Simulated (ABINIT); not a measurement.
# SiC (Moissanite): G0W0 in ABINIT against the exchange cutoff, part 2 of 2

How does the gap of SiC (Moissanite) converge in the exchange cutoff?

ABINIT 10.8.3; PBE and many-body steps on it, plane waves. Known limits of the many-body steps: not at the basis limit.

So far. Step 2 (Screening, 6×6×4 mesh, 75 bands, screening to 163.3 eV): Local fields lower ε∞ by 9 %.

### 5. 14.8 Ha

Level of this step: G0W0 on PBE, plane waves, norm-conserving pseudopotentials (ABINIT).

The self-energy is evaluated for the states that the input lists, and the levels follow from it, in one-shot runs by the linearised quasiparticle equation.

The input, run.abi:

```
acell 3*1.0 Angstrom
rprim 
  3.075999999976 0.000000000005 0.000000000000
  -1.537999999993 2.663894142018 0.000000000000
  0.000000000000 0.000000000000 5.048000000000
ntypat 2
znucl 14 6
natom 4
typat 1 1 2 2
xred 
  0.333333333333 0.666666666667 0.000000000000
  0.666666666667 0.333333333333 0.500000000000
  0.333333333333 0.666666666667 0.385000000000
  0.666666666667 0.333333333333 0.885000000000
pp_dirpath "pseudos"
pseudos "Si.upf, C.upf"
ecut 37
ngkpt 6 6 4
nshiftk 1
shiftk 0 0 0
kptopt 1
chksymbreak 0
istwfk *1
occopt 1
irdwfk 1
optdriver 4
nband 75
gwcalctyp 0
ecutsigx 14.8
symsigma 1
nkptgw 3
kptgw 
  0.0000000000 0.0000000000 0.0000000000
  0.3333333333 0.3333333333 0.0000000000
  0.5000000000 0.0000000000 0.0000000000
bdgw 
  6 10
  7 10
  7 10
ecuteps 6
irdscr 1
ppmodel 1
indata_prefix "in"
outdata_prefix "out"
tmpdata_prefix "tmp"
```

Launch:

```console
> OMP_NUM_THREADS=1 mpirun -n 4 abinit run.abi > log
```

Log:

```text
.Version 10.8.3 of ABINIT. v10.8.2 released Aug 2026.

 Symmetries : space group P6_3 m c (#186); Bravais hP (primitive hexag.)
[... echo of the input left out ...]
== DATASET  1 ==================================================================
-   mpi_nproc: 4, omp_nthreads: 1 (-1 if OMP is not activated)

--- !DatasetInfo
iteration_state: {dtset: 1, }
dimensions: {natom: 4, nkpt: 21, mband: 75, nsppol: 1, nspinor: 1, nspden: 1, mpw: 3018, }
cutoff_energies: {ecut:  37.0, pawecutdg:  -1.0, }
[...]
Band     E0 <VxcDFT>   SigX SigC(E0)      Z dSigC/dE  Sig(E)    E-E0       E
[...]
9   9.734 -10.592  -6.058  -4.015   0.822  -0.216 -10.165   0.427  10.161
       10  11.338 -11.767  -6.935  -4.072   0.811  -0.233 -11.151   0.616  11.954

== END DATASET(S) ==============================================================
================================================================================

 -outvars: echo values of variables after computation  --------
           etotal      0.0000000000E+00
            nband          75
             nkpt          21
          spgroup         186
 [... the other variables as echoed above ...]

 Calculation completed.
```

Run time: 17 s. Hardware: 4 MPI ranks of Arm Neoverse V1, shared host; peak memory 0.94 GiB.

Numbers from this step:

```
G0W0 gap on the points computed              : 2.869 eV
starting gap on the mesh                     : 2.329 eV
k of the valence top                         : 0, 0, 0
k of the conduction bottom                   : 0.3333, 0.3333, 0
least direct G0W0 gap on the computed points : 4.910 eV
```

The gap on the mesh goes from 2.33 eV to 2.87 eV, a correction of +0.54 eV.

### 6. 25.9 Ha

Changes to run.abi since step 5:

```diff
@@ -28,3 +28,3 @@
 gwcalctyp 0
-ecutsigx 14.8
+ecutsigx 25.9
 symsigma 1
```

Log:

```text
.Version 10.8.3 of ABINIT. v10.8.2 released Aug 2026.

 Symmetries : space group P6_3 m c (#186); Bravais hP (primitive hexag.)
[... echo of the input left out ...]
== DATASET  1 ==================================================================
-   mpi_nproc: 4, omp_nthreads: 1 (-1 if OMP is not activated)

--- !DatasetInfo
iteration_state: {dtset: 1, }
dimensions: {natom: 4, nkpt: 21, mband: 75, nsppol: 1, nspinor: 1, nspden: 1, mpw: 3018, }
cutoff_energies: {ecut:  37.0, pawecutdg:  -1.0, }
[...]
Band     E0 <VxcDFT>   SigX SigC(E0)      Z dSigC/dE  Sig(E)    E-E0       E
[...]
9   9.734 -10.592  -6.058  -4.015   0.822  -0.216 -10.165   0.427  10.161
       10  11.338 -11.767  -6.940  -4.072   0.811  -0.233 -11.155   0.612  11.950

== END DATASET(S) ==============================================================
================================================================================

 -outvars: echo values of variables after computation  --------
           etotal      0.0000000000E+00
            nband          75
             nkpt          21
          spgroup         186
 [... the other variables as echoed above ...]

 Calculation completed.
```

It took 17 s on 4 MPI ranks; peak memory 0.95 GiB; 67 s of CPU time.

This step gave:

| Item | Value |
| --- | --- |
| G0W0 gap on the points computed | 2.879 eV |
| starting gap on the mesh | 2.329 eV |
| k of the valence top | 0, 0, 0 |
| k of the conduction bottom | 0.3333, 0.3333, 0 |
| least direct G0W0 gap on the computed points | 4.918 eV |

Against the run before, the gap moves by +0.010 eV.

### 7. 37 Ha

Changes to run.abi since step 6:

```diff
@@ -28,3 +28,3 @@
 gwcalctyp 0
-ecutsigx 25.9
+ecutsigx 37
 symsigma 1
```

Log:

```text
.Version 10.8.3 of ABINIT. v10.8.2 released Aug 2026.

 Symmetries : space group P6_3 m c (#186); Bravais hP (primitive hexag.)
[... echo of the input left out ...]
== DATASET  1 ==================================================================
-   mpi_nproc: 4, omp_nthreads: 1 (-1 if OMP is not activated)

--- !DatasetInfo
iteration_state: {dtset: 1, }
dimensions: {natom: 4, nkpt: 21, mband: 75, nsppol: 1, nspinor: 1, nspden: 1, mpw: 3018, }
cutoff_energies: {ecut:  37.0, pawecutdg:  -1.0, }
[...]
Band     E0 <VxcDFT>   SigX SigC(E0)      Z dSigC/dE  Sig(E)    E-E0       E
[...]
9   9.734 -10.592  -6.058  -4.015   0.822  -0.216 -10.165   0.427  10.161
       10  11.338 -11.767  -6.941  -4.072   0.811  -0.233 -11.156   0.612  11.950

== END DATASET(S) ==============================================================
================================================================================

 -outvars: echo values of variables after computation  --------
           etotal      0.0000000000E+00
            nband          75
             nkpt          21
          spgroup         186
 [... the other variables as echoed above ...]

 Calculation completed.
```

Run time: 17 s. Hardware: 4 MPI ranks; peak memory 0.95 GiB; 68 s of CPU time.

Numbers from this step:

```yaml
g0w0_gap_on_the_points_computed: 2.879 eV
starting_gap_on_the_mesh: 2.329 eV
k_of_the_valence_top: 0, 0, 0
k_of_the_conduction_bottom: 0.3333, 0.3333, 0
least_direct_g0w0_gap_on_the_computed_points: 4.919 eV
```

Against the run before, the gap moves by +0.000 eV.

### 8. Side by side

Times are wall times on 4 MPI ranks of Arm Neoverse V1, shared host, good to a factor of about two. A run's time includes the screening step that it read.

```
    run   mesh  bands  screening cutoff (eV)  DFT gap (eV)  gap on the mesh (eV)  direct (eV)  ε∞ used  time
 3.7 Ha  6×6×4     75                  163.3         2.329                 2.511        4.646     6.84  75 s
 7.4 Ha  6×6×4     75                  163.3         2.329                 2.803        4.860     6.84  85 s
14.8 Ha  6×6×4     75                  163.3         2.329                 2.869        4.910     6.84  85 s
25.9 Ha  6×6×4     75                  163.3         2.329                 2.879        4.918     6.84  85 s
  37 Ha  6×6×4     75                  163.3         2.329                 2.879        4.919     6.84  85 s
```

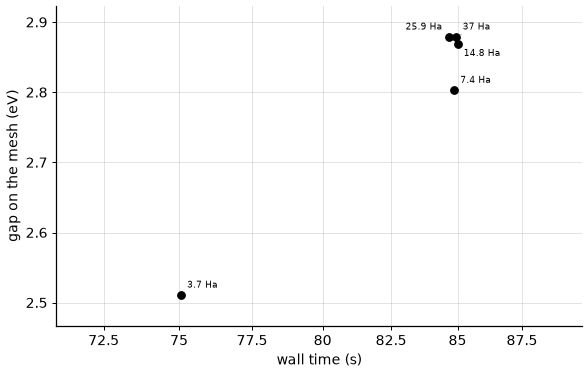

Result against wall time.

### 9. What came out

| Quantity | Value |
| --- | --- |
| 3.7 Ha | 2.511 eV |
| 7.4 Ha | 2.803 eV |
| 14.8 Ha | 2.869 eV |
| 25.9 Ha | 2.879 eV |
| 37 Ha | 2.879 eV |
| known limits | not at the basis limit |

**Reading.** The setting moved: exchange cutoff. From 3.7 Ha to 37 Ha the gap moves by +0.37 eV. It holds to 0.03 eV from 14.8 Ha on. Bands and screening cutoff are coupled, so a series along one setting does not show full convergence. Below the screening cutoff the correlation part is cut too. Bands and cutoff are finite, so the gap is not at the basis limit. The miss can reach some tenths of an eV and take either sign; the mesh is an error of its own. In the G0W0 runs levels were corrected at 3 k points alone, so a gap called «on the mesh» is the least over those, and an edge elsewhere would be missed.

[Paths, hosts, dates, memory and timing lines, banners, echoed tables and standing remarks are left out of the program output.]

[Logs are printed without paths, hosts, clocks, repeated set-up lines and the standing remarks that a program may print on its own settings, such as how far it seeks lower states.]

[Runs of the session that timed out or met a known fault of the program may be left out.]

[Hosts, paths, dates, database ids (printed as entryN), source tags and the programs' standing remarks are cut or masked in the printed files.]

[G0W0 gaps are taken among the corrected bands and points alone; a level outside them can change the order at an edge.]

[Where the unnamed code stands beside ABINIT at settings called matched, ABINIT's density can come from a denser mesh and the files from another edition; pairs whose starting gaps differed by over 0.03 eV were left out, so agreement reads better than it is.]
